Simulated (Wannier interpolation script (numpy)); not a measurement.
# The intrinsic spin Hall effect of Au

Au (space group Im3̄m, No. 229), a = 3.315 Å. The sum runs over 132 × 132 × 132 k-points of a Wannier model, built from a PBE run with spin–orbit coupling in Quantum ESPRESSO on 6 × 6 × 6 points, with Fermi occupations at 300 K. Here σ^z_xy means spin along z carried along x by a field along y, in units of (ħ/e) S/cm; papers that use ħ/2e print twice the number. In this cubic crystal one number holds for every such set of perpendicular axes, up to the sign.

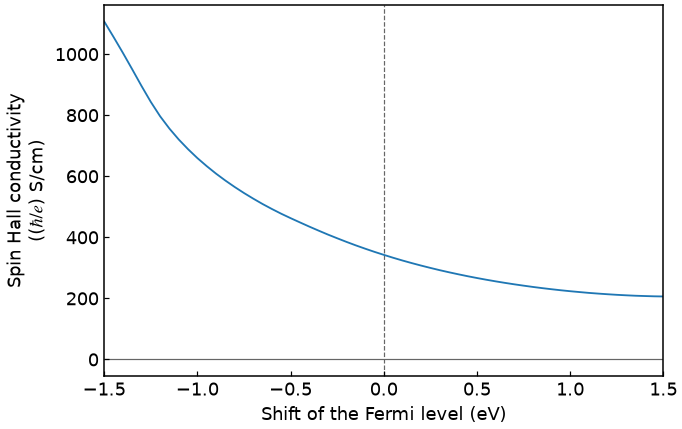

At the Fermi level the spin Hall conductivity is 342 (ħ/e) S/cm. Moving the Fermi level by 0.1 eV either way leaves it at 324 to 362 (ħ/e) S/cm. Over the range shown the sign stays the same. The curve lies farthest from zero at −1.50 eV, the edge of the range, with 1110 (ħ/e) S/cm. The unnamed code, with its own potentials, gives 352 (ħ/e) S/cm for the same cell. Across the transition series the intrinsic value tends to be negative up to about half filling of the d shell and positive beyond. Au, with 11 valence electrons, follows that rule. The horizontal axis shifts the Fermi level through fixed bands, a rough stand-in for doping or alloying. The sum holds the intrinsic contribution only, without scattering. This is not the usual form of Au, which has the space group Fm3̄m.

Unless a measurement is named, the values are calculated.

Wall times in the study that this comes from, which may hold more runs than are used here (PBE, spin-orbit, Au, 1 atom, cutoff 884.4 eV), on shared hosts:

| program | run | k-mesh | hardware | wall time |
| --- | --- | --- | --- | --- |
| Quantum ESPRESSO's pw.x | SCF | 9×9×9 | 2 MPI ranks of Arm Neoverse V1 | 17 s |
| Quantum ESPRESSO's pw.x | states at fixed density | 6×6×6 | 2 MPI ranks of Arm Neoverse V1 | 2.2 min |
| Wannier interpolation script | sums over meshes up to 132×132×132 | 6×6×6 | 2 threads of Arm Neoverse V1 | 53 s |

Each time is that of one step. Some steps read the files of earlier runs, which need not all be listed here.
